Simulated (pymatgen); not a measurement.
# Which form of Cu₈O?

Cu₈O is shown here in two structures: orthorhombic Amm2 with a = 5.363 Å, b = 5.515 Å and c = 7.301 Å, and orthorhombic Cmmm with a = 6.176 Å, b = 6.319 Å and c = 5.437 Å; both cells were computed by DFT. Both X-ray powder patterns were calculated from the crystal structure from 10° to 60° for Cu Kα radiation (1.5418 Å) (kinematic theory, neutral, spherical atoms, B factors of 1.3 to 1.4 Å²). Lines under 2 % of the strongest are left out.

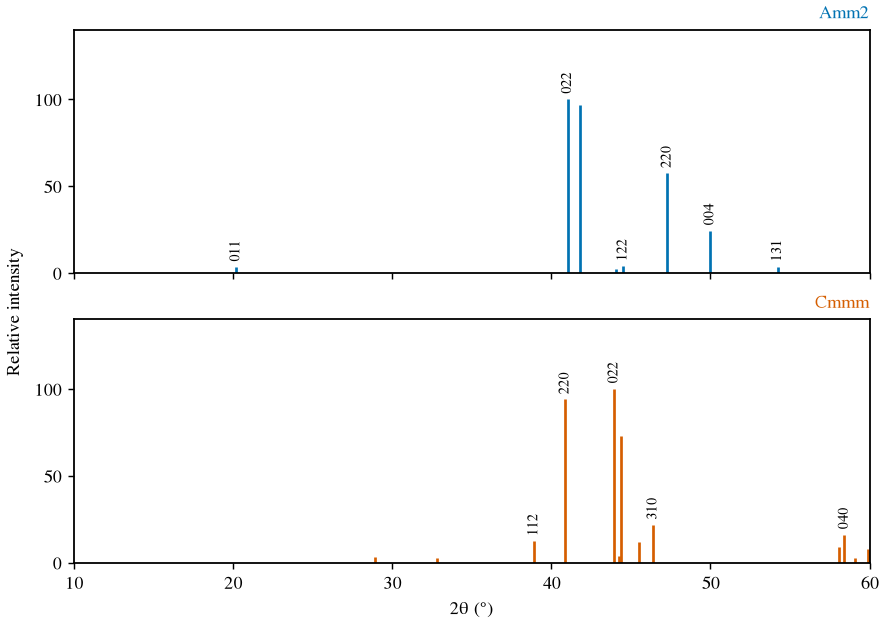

A line at 41.80° (97 %) points to Amm2: Cmmm has none within 0.6° of it. The Amm2 form takes 12.0 Å³ an atom, the Cmmm form 11.8 Å³. The simulation doesn't tell which of the two is stable.

What the underlying runs cost (pymatgen, X-ray powder pattern, Cu8O): 2 runs, 1.5 s each, on 1 thread of Arm Neoverse V1, shared host.
